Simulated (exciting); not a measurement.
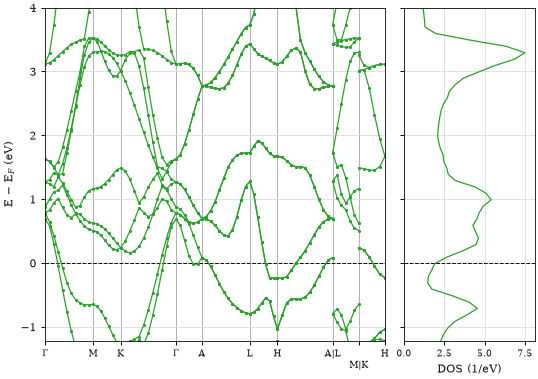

Band structure and density of states. Energies are counted from the Fermi level.

### What lattice type does the k path imply?

A hexagonal (primitive) lattice: the path Γ–M–K–Γ–A–L–H–A|L–M|K–H runs through the special points of its Brillouin zone.

System: hcp Ti, space group P6_3/mmc, 2 atoms in the cell; a = 2.950 Å, c = 4.680 Å (hexagonal axes).

Computed with exciting: RPBE, all-electron LAPW+lo, shipped species files, valence relativity iora*, no spin polarisation, no spin-orbit coupling, 10×10×6 k mesh, Fermi-Dirac smearing of 0.05 eV.

### Metal, semiconductor or insulator?

A metal: 4 bands cross the Fermi level along this path.

### Which levels at M lie nearest to the Fermi level?

At M the nearest levels lie 0.65 eV below and 0.51 eV above the Fermi level.

### What is the density of states at the Fermi level?

The density of states is about 2.1 per eV and cell at the Fermi level (mean within 0.1 eV) and changes fast nearby: within 0.3 eV it runs from 1.5 to 4.5 per eV and cell.

Bands are joined in order of energy, so crossings between the computed points show as kinks or gaps.

Run time: the RPBE band structure behind this (2 atoms in its input) took 3.4 min of wall time on one thread of Arm Neoverse V1. The command was `OMP_NUM_THREADS=1 exciting_smp`. The host was shared, so the time is rough.
